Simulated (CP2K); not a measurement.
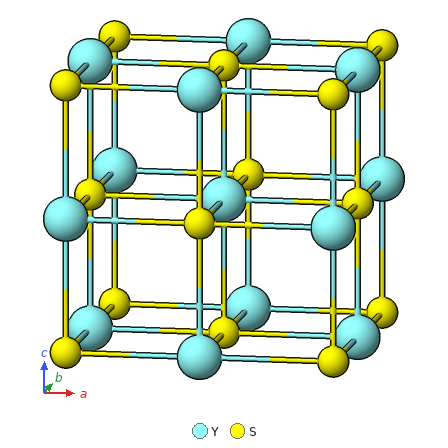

System: YS, space group Fm-3m (No. 225). The picture shows the conventional cell.

Structure:
```xyz
2
Lattice="3.8801 0.0000 0.0000 1.9401 3.3603 0.0000 1.9401 1.1201 3.1681" Properties=species:S:1:pos:R:3 pbc="T T T"
Y     3.8801    2.2402    1.5840
S     0.0000    0.0000    0.0000
```

Method: DFT in Gaussian orbitals with a plane-wave density, no spin polarisation; energies at scaled volumes of the given cell, shape and fractions fixed, counted from the fit's minimum, third-order Birch-Murnaghan fit (CP2K 2026.2). Level: PBEsol.

- k mesh: 8×8×8
- occupations: Fermi–Dirac
- smearing width: 0.05 eV
- potentials: GTH PBE with UZH TZVP basis
- density cutoff: 6123 eV
- program settings: ngrids 4, basis sets Y TZVP-MOLOPT-PBE-GTH-q11, basis sets S TZVP-MOLOPT-PBE-GTH-q6, cutoff ry 450 Ry, rel cutoff ry 60 Ry

Predict the energy and pressure against volume. The volume takes the values 19.41, 19.83, 20.24, 20.65, 21.07, 21.48, 21.89 Å³/atom.

A third-order Birch–Murnaghan fit gives V0 = 20.47 Å³/atom, B0 = 104 GPa and B′ = 4.4. The energy is 19.31 meV/atom at volume 19.41 Å³/atom and 28.60 meV/atom at 21.89 Å³/atom; the lowest computed point is at volume 20.65 Å³/atom (0.54 meV/atom), and no other minimum shows. The pressure falls from 6.16 GPa at volume 19.41 Å³/atom to −6.05 GPa at 21.89 Å³/atom, and changes sign near 20.47 Å³/atom.

| volume (Å³/atom) | energy (meV/atom) | pressure (GPa) |
| --- | --- | --- |
| 19.41 | 19.31 | 6.16 |
| 19.83 | 6.87 | 3.54 |
| 20.24 | 0.83 | 1.18 |
| 20.65 | 0.54 | −0.93 |
| 21.07 | 5.43 | −2.82 |
| 21.48 | 14.94 | −4.52 |
| 21.89 | 28.60 | −6.05 |

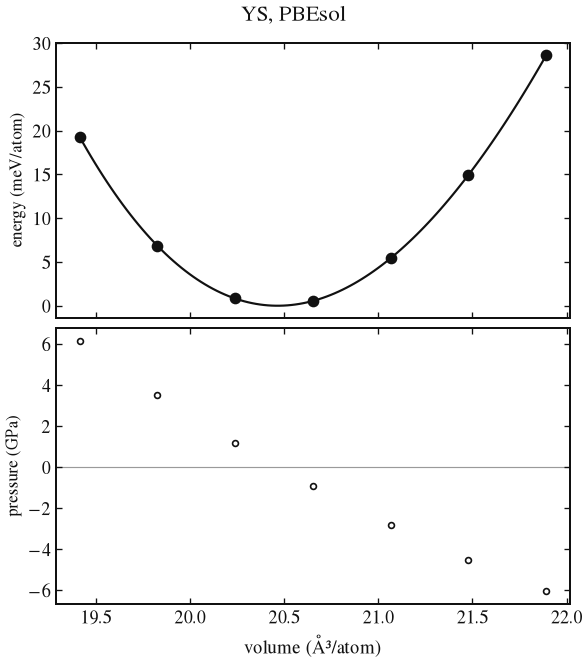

The PBEsol equation of state behind this (2 atoms in its input) took 7.6 min of wall time on one thread of Arm Neoverse V2. The host was shared, so the time is rough.
